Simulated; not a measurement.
# H_O in SiO2 (P3_121), charge +1

One charge state (+1) of a hydrogen on a lattice site in SiO2 (P3_121), run in a cell of 72 host atoms with 1 O taken out and 1 H put in.

Method: plane-wave PAW DFT, PBE; relaxation and single points of a defect supercell at fixed charge in a uniform background.

## 1. The structure

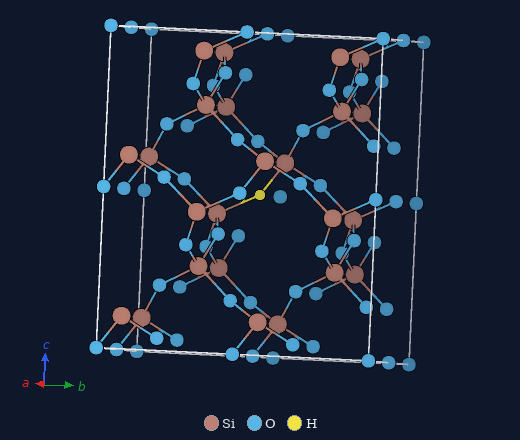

The starting structure, seen slightly off an axis (silicon pink, oxygen blue, hydrogen yellow). Bonds to atoms that aren't drawn are left out. Some periodic images of atoms are drawn too.

The cell holds 72 atoms: 24 Si, 47 O and 1 H. Cell: a = 10.042 Å, b = 10.042 Å, c = 11.019 Å, α = 90.0°, β = 90.0°, γ = 120.0°. It derives from SiO2 (space group P3_121). Nearest the centre at fractional (0.293, 0.421, 0.564): H14 at 0.00 Å, Si10 at 1.63 Å, Si30 at 1.63 Å, O9 at 2.63 Å, O35 at 2.65 Å, O34 at 2.65 Å, O16 at 2.65 Å, O4 at 2.68 Å. The cell carries charge +1.

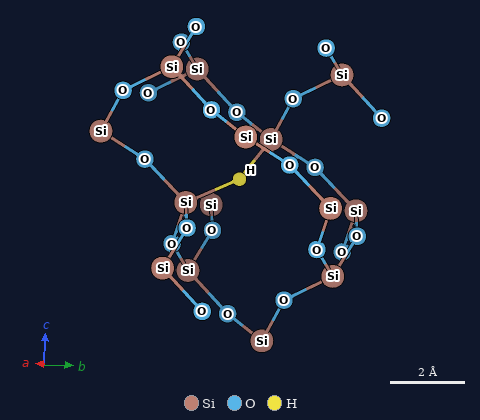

The atoms within 5 Å of the centre.

The host's dielectric constants go in as inputs: (2.49, 2.49, 2.52) for the electrons alone, (4.64, 4.64, 4.86) with the ions, computed on the host (DFPT, PBEsol, on the r2SCAN cell), and a cell off the functional's own equilibrium shifts the ionic part.

The cell's shortest repeat is 10.0 Å.

## 2. Relaxation, PBE

Each atom starts 0.05 Å or so off its site in a random direction. Forces are taken at the zone centre alone. The cell holds 1 electron fewer than the neutral one, with a uniform background that keeps it neutral on the whole.

The input, qp1.relax_smeared/input.yaml:

```yaml
crystal:
  lattice:
    - [10.04161212, 0.0, 0.0]
    - [-5.02080606, 8.69629119, 0.0]
    - [0.0, 0.0, 11.01850023]
  atoms:
    - { symbol: Si, position: [0.26176461, 0.26176461, 0.0] }
    - { symbol: Si, position: [0.0, 0.23823539, 0.33333333] }
    - { symbol: Si, position: [0.23823539, 0.0, 0.16666667] }
    - { symbol: O, position: [0.1279374, 0.20722399, 0.39723509] }
    - { symbol: O, position: [0.29277601, 0.42071341, 0.06390176] }
    - { symbol: O, position: [0.07928659, 0.3720626, 0.23056842] }
    - { symbol: O, position: [0.20722399, 0.1279374, 0.10276491] }
    - { symbol: O, position: [0.3720626, 0.07928659, 0.26943158] }
    - { symbol: O, position: [0.42071341, 0.29277601, 0.43609824] }
    - { symbol: Si, position: [0.26176461, 0.26176461, 0.5] }
    - { symbol: Si, position: [0.0, 0.23823539, 0.83333333] }
    - { symbol: Si, position: [0.23823539, 0.0, 0.66666667] }
    - { symbol: O, position: [0.1279374, 0.20722399, 0.89723509] }
    - { symbol: H, position: [0.29277601, 0.42071341, 0.56390176] }
    - { symbol: O, position: [0.07928659, 0.3720626, 0.73056842] }
    - { symbol: O, position: [0.20722399, 0.1279374, 0.60276491] }
    - { symbol: O, position: [0.3720626, 0.07928659, 0.76943158] }
    - { symbol: O, position: [0.42071341, 0.29277601, 0.93609824] }
    - { symbol: Si, position: [0.26176461, 0.76176461, 0.0] }
    - { symbol: Si, position: [0.0, 0.73823539, 0.33333333] }
    - { symbol: Si, position: [0.23823539, 0.5, 0.16666667] }
    - { symbol: O, position: [0.1279374, 0.70722399, 0.39723509] }
    - { symbol: O, position: [0.29277601, 0.92071341, 0.06390176] }
    - { symbol: O, position: [0.07928659, 0.8720626, 0.23056842] }
    - { symbol: O, position: [0.20722399, 0.6279374, 0.10276491] }
    - { symbol: O, position: [0.3720626, 0.57928659, 0.26943158] }
    - { symbol: O, position: [0.42071341, 0.79277601, 0.43609824] }
    - { symbol: Si, position: [0.26176461, 0.76176461, 0.5] }
    - { symbol: Si, position: [0.0, 0.73823539, 0.83333333] }
    - { symbol: Si, position: [0.23823539, 0.5, 0.66666667] }
    - { symbol: O, position: [0.1279374, 0.70722399, 0.89723509] }
    - { symbol: O, position: [0.29277601, 0.92071341, 0.56390176] }
    - { symbol: O, position: [0.07928659, 0.8720626, 0.73056842] }
    - { symbol: O, position: [0.20722399, 0.6279374, 0.60276491] }
    - { symbol: O, position: [0.3720626, 0.57928659, 0.76943158] }
    - { symbol: O, position: [0.42071341, 0.79277601, 0.93609824] }
    - { symbol: Si, position: [0.76176461, 0.26176461, 0.0] }
    - { symbol: Si, position: [0.5, 0.23823539, 0.33333333] }
    - { symbol: Si, position: [0.73823539, 0.0, 0.16666667] }
    - { symbol: O, position: [0.6279374, 0.20722399, 0.39723509] }
    - { symbol: O, position: [0.79277601, 0.42071341, 0.06390176] }
    - { symbol: O, position: [0.57928659, 0.3720626, 0.23056842] }
    - { symbol: O, position: [0.70722399, 0.1279374, 0.10276491] }
    - { symbol: O, position: [0.8720626, 0.07928659, 0.26943158] }
    - { symbol: O, position: [0.92071341, 0.29277601, 0.43609824] }
    - { symbol: Si, position: [0.76176461, 0.26176461, 0.5] }
    - { symbol: Si, position: [0.5, 0.23823539, 0.83333333] }
    - { symbol: Si, position: [0.73823539, 0.0, 0.66666667] }
    - { symbol: O, position: [0.6279374, 0.20722399, 0.89723509] }
    - { symbol: O, position: [0.79277601, 0.42071341, 0.56390176] }
    - { symbol: O, position: [0.57928659, 0.3720626, 0.73056842] }
    - { symbol: O, position: [0.70722399, 0.1279374, 0.60276491] }
    - { symbol: O, position: [0.8720626, 0.07928659, 0.76943158] }
    - { symbol: O, position: [0.92071341, 0.29277601, 0.93609824] }
    - { symbol: Si, position: [0.76176461, 0.76176461, 0.0] }
    - { symbol: Si, position: [0.5, 0.73823539, 0.33333333] }
    - { symbol: Si, position: [0.73823539, 0.5, 0.16666667] }
    - { symbol: O, position: [0.6279374, 0.70722399, 0.39723509] }
    - { symbol: O, position: [0.79277601, 0.92071341, 0.06390176] }
    - { symbol: O, position: [0.57928659, 0.8720626, 0.23056842] }
    - { symbol: O, position: [0.70722399, 0.6279374, 0.10276491] }
    - { symbol: O, position: [0.8720626, 0.57928659, 0.26943158] }
    - { symbol: O, position: [0.92071341, 0.79277601, 0.43609824] }
    - { symbol: Si, position: [0.76176461, 0.76176461, 0.5] }
    - { symbol: Si, position: [0.5, 0.73823539, 0.83333333] }
    - { symbol: Si, position: [0.73823539, 0.5, 0.66666667] }
    - { symbol: O, position: [0.6279374, 0.70722399, 0.89723509] }
    - { symbol: O, position: [0.79277601, 0.92071341, 0.56390176] }
    - { symbol: O, position: [0.57928659, 0.8720626, 0.73056842] }
    - { symbol: O, position: [0.70722399, 0.6279374, 0.60276491] }
    - { symbol: O, position: [0.8720626, 0.57928659, 0.76943158] }
    - { symbol: O, position: [0.92071341, 0.79277601, 0.93609824] }
  host:
    repeats: [2, 2, 2]
    atoms:
      - { symbol: Si, position: [0.52352922, 0.52352922, 0.0] }
      - { symbol: Si, position: [0.0, 0.47647078, 0.66666667] }
      # ... 7 more atoms of the perfect host
total_charge: 1
basis:
  ecutwfc: 420
  xc_grid: 2
hamiltonian:
  xc: pbe
  pseudopotentials: { kind: paw, paw: { folder: soft_1 } }
kpoints:
  mp_grid: { grid: [1, 1, 1] }
scf:
  occupations: { method: fermi_dirac, width: 0.01 }
  max_iter: 100
output:
  forces: true
  charged_corrections:
    epsilon: [2.49, 2.49, 2.52]
    static_epsilon: [4.64, 4.64, 4.86]
    defect_position: [0.292776, 0.420713, 0.563902]
relax:
  f_tol: 0.01
  max_steps: 80
  random_displacement: { amplitude: 0.05, seed: 5507 }
checkpoint:
  write: "../qp1.relax_smeared.run"
  compress: false
  write_wavefunctions: true
  write_every: 100000
```

Launch:

```sh
> dft run input.yaml --threads 4 --pin off --max-ram 7536MiB --backend cpu --events-out ev --progress --plain --runs-dir out
```

Numbers of over 12 decimals in the logs are rounded to 6 here.

Log:

```text
[... repeated set-up lines and file paths are left out, and long positions are rounded to six places ...]
Engine: dft, aarch64-unknown-linux-gnu
Pseudopotentials: kind: paw
Pseudopotential: Si, paw, valence charge 4, recommended cutoff 420 eV (normal), soft_1/Si.paw
Pseudopotential: O, paw, valence charge 6, recommended cutoff 420 eV (normal), soft_1/O.paw
Pseudopotential: H, paw, valence charge 1, recommended cutoff 420 eV (normal), soft_1/H.paw
Functional definition: PBE
  parameter kappa = 0.804
  parameter beta = 0.066725
  exchange = pbe_x(kappa = kappa, mu = beta*pi^2/3)
  correlation = pbe_c(beta = beta)
Crystal: 72 atoms, lattice volume = 962.188 Å³
Basis set: ecut = 420 eV, 18793 PW (Γ), exchange–correlation on 144×144×150 points (8 copies of the dense FFT grid, shifted against one another)
Bands: 261, of which v1, the nominal top of the filled ones, is band 189 counted from 1 (188 counted from 0)
Symmetry: 1 space group operations
k-points: 1
Non-local potential: Si, projectors of the file, l = 0: 2, l = 1: 2, l = 2: 1
Non-local potential: O, projectors of the file, l = 0: 2, l = 1: 2, l = 2: 1
Non-local potential: H, projectors of the file, l = 0: 2, l = 1: 1
PAW form: soft (Blöchl's): semilocal exchange-correlation on the pseudo side does not see the compensation charge
PAW one-centre angular grid: Si, 110 points (default); XC on 64 Gauss nodes
PAW one-centre angular grid: O, 110 points (default); XC on 64 Gauss nodes
PAW one-centre angular grid: H, 110 points (default); XC on 64 Gauss nodes
Initial density: superposition of atomic densities (chi_scale 0.1, normalization cell, long waves kept (reshape's long-wave potential 0.28 eV rms))
Initial wavefunctions: pseudopotential atomic-orbital guess
Functional: x = pbe(κ = 0.804, μ = 0.219515), c = pbe(β = 0.066725)
SCF iter   1: F=—  HF=-42067.491304 eV  |F-HF|=—  |Δ(HF+E_count)|=         —  Δρ=1.33e-1  dr2=1.54e2  ethr=3.10e-3  ⟨swp⟩=6.0  Hψ=1165  notcnv=0  defer=35
preconditioner: auto → Resta (q_TF=auto, 2.335 Å⁻¹)  ε∞=2.7  [insulator: Δε(μ)=4.879 eV  Ē_g=17.690 eV  σ=0.010 eV  W_gap=1.00  n_scr=212 (ndim 8)  ℏωp=23.3 eV  f_vac=0.011  D(μ)=0.00/eV (n_scr^D=0)  ε∞_Penn≈2.7]
SCF iter   2: F=—  HF=-42025.165061 eV  |F-HF|=—  |Δ(HF+E_count)|=    4.23e1  Δρ=4.43e-2  dr2=7.95e0  ethr=3.10e-3  ⟨swp⟩=4.0  Hψ=626  notcnv=0  defer=68
SCF iter   3: F=—  HF=-42024.413378 eV  |F-HF|=—  |Δ(HF+E_count)|=   7.52e-1  Δρ=2.18e-2  dr2=2.58e0  ethr=2.10e-3  ⟨swp⟩=2.0  Hψ=305  notcnv=0  defer=68
SCF iter   4: F=—  HF=-42024.528306 eV  |F-HF|=—  |Δ(HF+E_count)|=   1.15e-1  Δρ=4.15e-3  dr2=1.29e-1  ethr=6.83e-4  ⟨swp⟩=3.0  Hψ=386  notcnv=0  defer=68
SCF iter   5: F=—  HF=-42024.523809 eV  |F-HF|=—  |Δ(HF+E_count)|=   4.50e-3  Δρ=1.34e-3  dr2=1.40e-2  ethr=3.41e-5  ⟨swp⟩=3.0  Hψ=390  notcnv=0  defer=68
SCF iter   6: F=—  HF=-42024.540968 eV  |F-HF|=—  |Δ(HF+E_count)|=   1.72e-2  Δρ=4.12e-4  dr2=1.55e-3  ethr=3.70e-6  ⟨swp⟩=3.0  Hψ=481  notcnv=0  defer=68
SCF iter   7: F=—  HF=-42024.542050 eV  |F-HF|=—  |Δ(HF+E_count)|=   1.08e-3  Δρ=1.96e-4  dr2=3.24e-4  ethr=4.11e-7  ⟨swp⟩=2.0  Hψ=386  notcnv=0  defer=68
SCF iter   8: F=—  HF=-42024.542123 eV  |F-HF|=—  |Δ(HF+E_count)|=   7.35e-5  Δρ=5.88e-5  dr2=3.64e-5  ethr=8.56e-8  ⟨swp⟩=2.0  Hψ=379  notcnv=0  defer=68
SCF iter   9: F=—  HF=-42024.542168 eV  |F-HF|=—  |Δ(HF+E_count)|=   4.44e-5  Δρ=1.91e-5  dr2=2.55e-6  ethr=9.63e-9  ⟨swp⟩=2.0  Hψ=382  notcnv=0  defer=68
SCF iter  10: F=-42024.542169 eV  HF=-42024.542169 eV  |F-HF|=1.23e-7  |Δ(HF+E_count)|=   1.56e-6  Δρ=1.11e-5  dr2=8.66e-7  ethr=6.61e-10  ⟨swp⟩=5.0  Hψ=830  notcnv=0
SCF 1 converged in 10 iterations: F = -42024.542169 eV  dr2 = 8.66e-7
  greatest PAW one-centre occupation: 0.863 electrons in one spin orbital (limit 2), on the O atom at site 41 (counted from 0), in its partial waves of l = 0
relax step   1: F+E_penalty+E_count = -42024.54216923 eV  Δ(F+E_penalty+E_count) = +0.000e0 eV  max|allowed force component| = 3.822e0 eV/Å  Δτ_max = 0.0000 Å  (10 SCF iters, dr2 threshold 2.50e-6 eV, accepted)
[... the SCF cycles and remarks between the steps are left out from here to the last step ...]
relax step   2: F+E_penalty+E_count = -42026.70616498 eV  Δ(F+E_penalty+E_count) = -2.164e0 eV  max|allowed force component| = 2.400e0 eV/Å  Δτ_max = 0.0783 Å  (6 SCF iters, dr2 threshold 1.00e-4 eV, accepted)
relax step   3: F+E_penalty+E_count = -42028.15198016 eV  Δ(F+E_penalty+E_count) = -1.446e0 eV  max|allowed force component| = 6.424e-1 eV/Å  Δτ_max = 0.2000 Å  (7 SCF iters, dr2 threshold 1.00e-4 eV, accepted)
relax step   4: F+E_penalty+E_count = -42028.26115513 eV  Δ(F+E_penalty+E_count) = -1.092e-1 eV  max|allowed force component| = 1.673e-1 eV/Å  Δτ_max = 0.0584 Å  (6 SCF iters, dr2 threshold 2.96e-5 eV, accepted)
relax step   5: F+E_penalty+E_count = -42028.27771641 eV  Δ(F+E_penalty+E_count) = -1.656e-2 eV  max|allowed force component| = 9.807e-2 eV/Å  Δτ_max = 0.0152 Å  (5 SCF iters, dr2 threshold 1.90e-6 eV, accepted)
relax step   6: F+E_penalty+E_count = -42028.29637580 eV  Δ(F+E_penalty+E_count) = -1.866e-2 eV  max|allowed force component| = 1.524e-1 eV/Å  Δτ_max = 0.0809 Å  (8 SCF iters, dr2 threshold 6.52e-7 eV, accepted)
relax step   7: F+E_penalty+E_count = -42028.29843072 eV  Δ(F+E_penalty+E_count) = -2.055e-3 eV  max|allowed force component| = 1.293e-1 eV/Å  Δτ_max = 0.0190 Å  (5 SCF iters, dr2 threshold 7.98e-6 eV, accepted)
relax step   8: F+E_penalty+E_count = -42028.29764197 eV  Δ(F+E_penalty+E_count) = +7.887e-4 eV  max|allowed force component| = 1.340e-1 eV/Å  Δτ_max = 0.0471 Å  (5 SCF iters, dr2 threshold 1.20e-5 eV, rejected (line search))
relax step   9: F+E_penalty+E_count = -42028.30148013 eV  Δ(F+E_penalty+E_count) = -3.049e-3 eV  max|allowed force component| = 2.142e-2 eV/Å  Δτ_max = 0.0192 Å  (7 SCF iters, accepted)
SCF iter   1: F=—  HF=-42028.302520 eV  |F-HF|=—  |Δ(HF+E_count)|=         —  Δρ=3.71e-4  dr2=9.60e-4  ethr=4.11e-6  ⟨swp⟩=5.0  Hψ=624  notcnv=0  defer=68
SCF iter   2: F=—  HF=-42028.302274 eV  |F-HF|=—  |Δ(HF+E_count)|=   2.46e-4  Δρ=1.94e-4  dr2=2.69e-4  ethr=2.54e-7  ⟨swp⟩=3.0  Hψ=465  notcnv=0  defer=68
SCF iter   3: F=—  HF=-42028.302210 eV  |F-HF|=—  |Δ(HF+E_count)|=   6.45e-5  Δρ=5.13e-5  dr2=1.60e-5  ethr=7.11e-8  ⟨swp⟩=2.0  Hψ=367  notcnv=0  defer=68
SCF iter   4: F=—  HF=-42028.301638 eV  |F-HF|=—  |Δ(HF+E_count)|=   5.72e-4  Δρ=1.71e-5  dr2=1.60e-6  ethr=4.22e-9  ⟨swp⟩=2.0  Hψ=381  notcnv=0  defer=68
SCF iter   5: F=—  HF=-42028.301638 eV  |F-HF|=—  |Δ(HF+E_count)|=   3.26e-7  Δρ=4.91e-6  dr2=2.02e-7  ethr=4.23e-10  ⟨swp⟩=2.0  Hψ=295  notcnv=0  defer=68
SCF iter   6: F=-42028.301638 eV  HF=-42028.301638 eV  |F-HF|=8.51e-9  |Δ(HF+E_count)|=   5.74e-8  Δρ=1.85e-6  dr2=2.83e-8  ethr=2.65e-11  ⟨swp⟩=4.0  Hψ=785  notcnv=0
SCF 10 converged in 6 iterations: F = -42028.301638 eV  dr2 = 2.83e-8
relax step  10: F+E_penalty+E_count = -42028.30163810 eV  Δ(F+E_penalty+E_count) = -1.580e-4 eV  max|allowed force component| = 5.461e-3 eV/Å  Δτ_max = 0.0051 Å  (6 SCF iters, accepted)
NSCF: frozen V_eff on 1 k-points
the band table was solved once a step of the walk had ended and its energy, with any forces and stress, was formed, with the checks that follow a solve (1278 applications of the Hamiltonian). They found nothing against the state; [...]
SCF converged after 6 iterations
Free energy (F): -42028.301638 eV
Harris-Foulkes:  -42028.301638 eV  (|F-HF|=8.51e-9)
Internal energy: -42028.301638 eV  (E = F + TS)
E sigma→0 (E₀):  -42028.301638 eV
Fermi energy:    4.119350 eV
--- Per-component energies (eV) ---
  E_band       = -1835.467195
  E_kinetic    = 9132.045144
  E_local      = -24047.604023  (includes V_loc(G=0)·N_el)
  E_nonlocal   = 2978.267507
  E_hartree    = 8857.264644
  E_xc         = -4742.260670
  E_vxc        = -5470.344240  (∫ρ·V_xc dr)
  E_paw        = -19978.493660  (= ΣΔE_a)
  E_vpaw       = -2142.392928  (= ΣTr[D̂ρ^β])
  E_aug_tail   = 0.038184  (compensation charges beyond the density's cutoff)
  E_ewald      = -14227.558763
  E_smearing   = -0.000000  (= −TS)
  E_closure    = -0.000000  (closes the sum)
  E_deformation_potential = 11.122422  (in the stress; not in F)
  Σ components = -42028.301638   (vs F -42028.301638, Δ=0.00e0)
--- Forces (eV/Å), atoms counted from 1 ---
  atom   1  Si    -0.00033300     0.00078629     0.00069017
  atom   2  Si    -0.00342476    -0.00031272    -0.00477608
  [... 1 atom left out ...]
  atom   4  O      0.00231919    -0.00116471     0.00173293
  [... 4 atoms left out ...]
  atom   9  O     -0.00179787    -0.00204460     0.00082987
  atom  10  Si    -0.00202696    -0.00526076    -0.00422818
  [... 3 atoms left out ...]
  atom  14  H      0.00546090     0.00120781     0.00126167
  atom  15  O     -0.00060536     0.00082308    -0.00264512
  atom  16  O     -0.00027186     0.00299969    -0.00177838
  [... 9 atoms left out ...]
  atom  26  O      0.00040763    -0.00046154     0.00136898
  [... 3 atoms left out ...]
  atom  30  Si    -0.00361428    -0.00273425     0.00369405
  [... 3 atoms left out ...]
  atom  34  O      0.00123066     0.00238710     0.00116717
  atom  35  O     -0.00182712     0.00350139    -0.00286545
  [... 37 atoms left out ...]
  max |Σ_I F_I| component: 8.72e-6 eV/Å
--- Charged-cell corrections in eV (Makov–Payne, q = +1.000 e, ε = [4.640, 4.640, 4.860]) ---
  F (periodic)     = -42028.301638  (uncorrected; the corrections below are reported, never added to it)
  E_corr1          = +0.439665  (monopole, q²α_M/2ε̄L, of the cell on which ε is isotropic)
  F Makov-Payne    = -42027.861973  (F + E_corr1; no measured alignment; for a localised charge, not one spread in a band: unchecked)
  no potential alignment in this run, which stands beside a crystal: run the host's input off dft write-host-input, and read the two finished runs by dft place-levels (neither reads a slab, a wire or a sheet, whose cell leaves a vacuum)
--- Band table (eV) ---
  k-point 0: bands = ["-17.3710", "-17.1668", "-16.9583", "-16.9017", [... 253 left out ...] "13.4192", "13.4836", "13.5323", "13.5615"]
--- Relaxed structure (10 steps of the walk, 9 accepted, 0 SCFs on fresh bases) ---
  F+E_penalty+E_count = -42028.30163810 eV   max|allowed force component| = 5.461e-3 eV/Å
  atoms:
    - { symbol: Si, position: [0.262371, 0.261780, 0.001368] }
    - { symbol: Si, position: [-0.005007, 0.243839, 0.333098] }
    [... 1 atom left out ...]
    - { symbol: O, position: [0.121862, 0.218675, 0.408936] }
    [... 4 atoms left out ...]
    - { symbol: O, position: [0.419559, 0.303428, 0.432616] }
    - { symbol: Si, position: [0.258788, 0.250864, 0.498461] }
    [... 3 atoms left out ...]
    - { symbol: H, position: [0.290622, 0.405559, 0.575924] }
    - { symbol: O, position: [0.079973, 0.362867, 0.725123] }
    - { symbol: O, position: [0.212969, 0.126313, 0.603776] }
    [... 9 atoms left out ...]
    - { symbol: O, position: [0.373697, 0.581700, 0.270007] }
    [... 3 atoms left out ...]
    - { symbol: Si, position: [0.236702, 0.500455, 0.673390] }
    [... 3 atoms left out ...]
    - { symbol: O, position: [0.213339, 0.612340, 0.585280] }
    - { symbol: O, position: [0.376743, 0.576967, 0.766974] }
    [... 37 atoms left out ...]
```

The job ended after 55 s (4 threads of Arm Neoverse V1, shared host; peak memory 1.1 GiB; 3.4 min of CPU time).

The steps of the relaxation:

| step | energy less that of the first step (eV) | largest force component (eV/Å) |
| --- | --- | --- |
| 1 | 0.0000 | 3.8217 |
| 2 | -2.1640 | 2.4002 |
| 3 | -3.6098 | 0.6424 |
| 4 | -3.7190 | 0.1673 |
| 5 | -3.7355 | 0.0981 |
| 6 | -3.7542 | 0.1524 |
| 7 | -3.7563 | 0.1293 |
| 8 | -3.7555 | 0.1340 |
| 9 | -3.7593 | 0.0214 |
| 10 | -3.7595 | 0.0055 |

Relaxation step 8 was tried and not accepted.

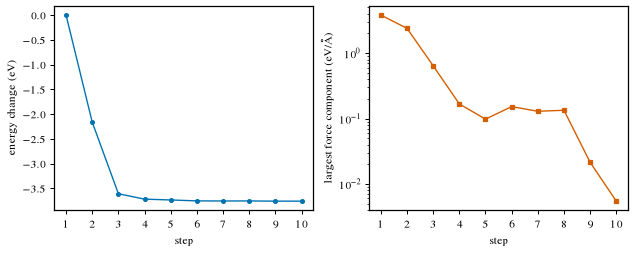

Energy and largest force along the relaxation.

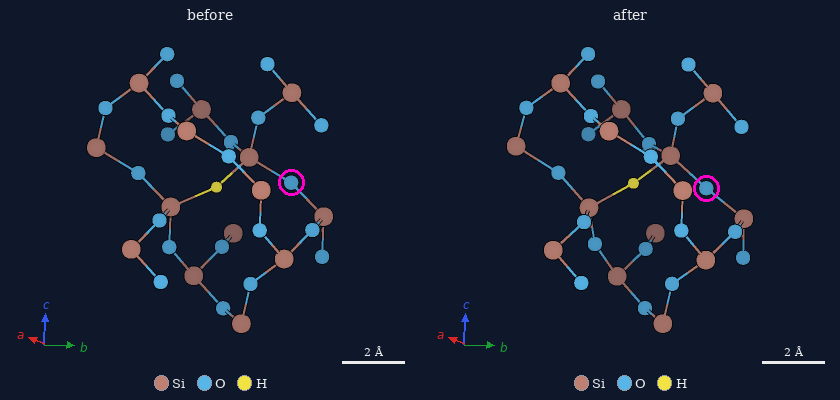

Before and after: the atoms that start within 5 Å of the centre. O34, which moves most, is ringed if it is among them.

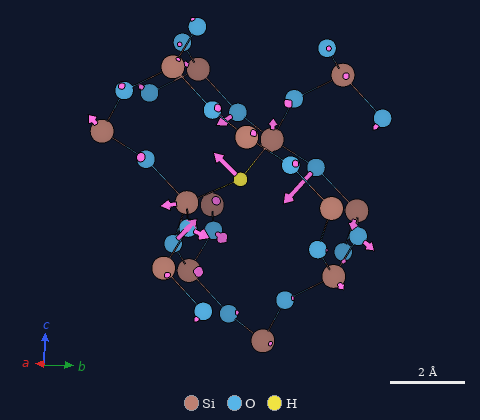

Displacements in the relaxation from the typed sites near the centre, exaggerated, the mean shift taken out; the longest in the cell stands for 0.28 Å.

The atoms that moved most (Å, from the sites as typed, ahead of the random displacement, the mean shift of all atoms taken out):

| atom | dx | dy | dz | length |
| --- | --- | --- | --- | --- |
| O34 | 0.140 | -0.141 | -0.195 | 0.278 |
| O4 | -0.118 | 0.094 | 0.127 | 0.197 |
| H14 | 0.055 | -0.137 | 0.130 | 0.197 |
| O32 | 0.017 | -0.112 | 0.086 | 0.142 |
| O45 | -0.104 | 0.048 | -0.048 | 0.124 |
| O15 | 0.053 | -0.085 | -0.062 | 0.118 |
| O9 | -0.065 | 0.087 | -0.040 | 0.116 |
| O40 | -0.091 | -0.026 | 0.066 | 0.116 |

The largest force component ends at 0.0055 eV/Å, within the tolerance of 0.01 eV/Å. The energy fell by 3.76 eV, counted from the randomly displaced start.

Neighbours of H14 at the end:

| atom | distance (Å) |
| --- | --- |
| Si10 | 1.657 |
| Si30 | 1.694 |
| O16 | 2.526 |
| O15 | 2.540 |
| O34 | 2.557 |
| O9 | 2.559 |
| O4 | 2.569 |
| O35 | 2.579 |

(Continued in part 2 of 2.)

[Logs are printed without paths, hosts, clocks, repeated set-up lines and the standing remarks that a program may print on its own settings, such as how far it seeks lower states.]

[Hosts, paths, dates, database ids (printed as entryN), source tags and the programs' standing remarks are cut or masked in the printed files.]

[A defect's name tells the site on which it was built; relaxed atoms can leave that site.]

[For some hosts the program warned that the k-mesh of the response run may be too coarse for force constants and the static dielectric constant; such warnings are not shown here.]
